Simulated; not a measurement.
# LaBi (Fm-3m): comparison of functionals at one structure

Aim: a comparison of functionals at one structure, for LaBi (Fm-3m), run from a script.

The COD entry's cell or inner coordinates are ideal or old and differ from later refinements, so a difference from it is no clean test against experiment.

All numbers are computed with an electronic-structure code through its Python package. The levels of theory stand in the script.

### 1 The structure

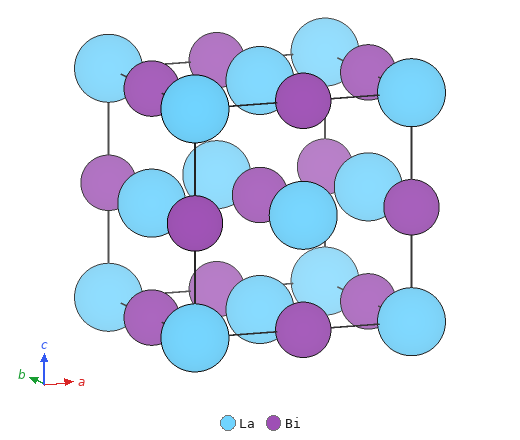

The structure that the script starts from, seen slightly off an axis (lanthanum blue, bismuth purple). The cell is the conventional one. Atoms on cell faces are repeated.

The script reads labi.cif:

```cif
data_LaBi
_cell_length_a 4.642156
_cell_length_b 4.642156
_cell_length_c 4.642156
_cell_angle_alpha 60.00000
_cell_angle_beta 60.00000
_cell_angle_gamma 60.00000
_symmetry_space_group_name_H-M 'P 1'
_symmetry_Int_Tables_number 1
loop_
_symmetry_equiv_pos_as_xyz
'x, y, z'
loop_
_atom_site_label
_atom_site_type_symbol
_atom_site_fract_x
_atom_site_fract_y
_atom_site_fract_z
La1 La    0.000000    0.000000    0.000000
Bi2 Bi    0.500000    0.500000    0.500000
```

### 2 Script

Contents of labi_xc.py:

```python
# -*- coding: utf-8 -*-
"""Functional comparison for LaBi (totals differ with the potentials too)."""

import warnings

import dft
from ase.io import read
from tabulate import tabulate


def main():
    warnings.simplefilter("ignore", dft.DeckWarning)

    atoms = read("labi.cif")
    system = dft.Crystal.from_ase(atoms)

    model = (
        system.calculation()
        .kpoints(8)  # the mesh must be finer for metals
        .occupations("methfessel_paxton", width=0.1)  # smearing steadies the SCF of a metal
        .scf(tolerance=1e-09)
        .forces()
        .stress()  # positive in compression
    )

    rows = []
    for value in ["blyp", "lda", "pbesol"]:
        rep = model.functional(value).run().report
        rows.append((value, rep["free_energy_ev"] / len(rep["lattice"]["sites"]), rep["n_iterations"], sum(rep["stress_gpa"][i][i] for i in range(3)) / 3, max(abs(f) for row in rep["forces_ev_ang"] for f in row), rep["n_kpoints"]))

    print(tabulate(rows, headers=["functional", "F/atom (eV)", "iterations", "P (GPa)", "max component (eV/A)", "k-points"], floatfmt=".4f", tablefmt="simple"))


if __name__ == "__main__":
    main()
```

### 3 The run

On the command line:

```bash
$ python labi_xc.py
```

Log:

```text
functional      F/atom (eV)    iterations    P (GPa)    max component (eV/A)    k-points
------------  -------------  ------------  ---------  ----------------------  ----------
blyp             -9348.2277             7     5.3807                  0.0000          29
lda              -9082.0747             8    -1.5429                  0.0000          29
pbesol           -9202.7005             8    -0.2048                  0.0000          29
```

It took 9.4 s on 1 thread of Arm Neoverse V1, shared host; peak memory 0.49 GiB.

### 4 Run by run

The 3 runs, in the order started:

| run | functional | energy (eV/atom) | pressure (GPa) | SCF cycles | CPU time (s) |
| --- | --- | --- | --- | --- | --- |
| 1 | blyp | -9348.2277 | 5.38 | 7 | 2.5 |
| 2 | lda | -9082.0747 | -1.54 | 8 | 2.8 |
| 3 | pbesol | -9202.7005 | -0.20 | 8 | 2.6 |

Energies are free energies F = E - TS of the smeared occupations. Totals under unlike functionals or potentials can't be compared directly.

### 5 Results

| quantity | value |
| --- | --- |
| runs compared | 3 |
| pressure at this cell | -1.5 (lda) to 5.4 GPa (blyp) |

In words: From lowest to highest: LDA (-1.5 GPa), PBEsol (-0.2 GPa) and BLYP (5.4 GPa). At a fixed cell a lower pressure usually means a smaller equilibrium volume, so LDA prefers the smallest cell and BLYP the largest. What to keep in mind:
- The mesh is modest for a metal, so energies can be off by several to tens of meV an atom and pressures by half a GPa or more; differences at equal mesh fare better.
- The program warned that this SCF threshold is loose for forces or stresses.
- Forces vanish by symmetry here and test nothing.
- Of the deposited cell: the entry's cell lengths or inner coordinates differ somewhat from later room-temperature determinations.
- Pressure is positive in compression.
- Spin-orbit coupling, which matters for elements this heavy, is left out.
- Total energies of different functionals can't be compared; pressures, moments and gaps at this one structure can.
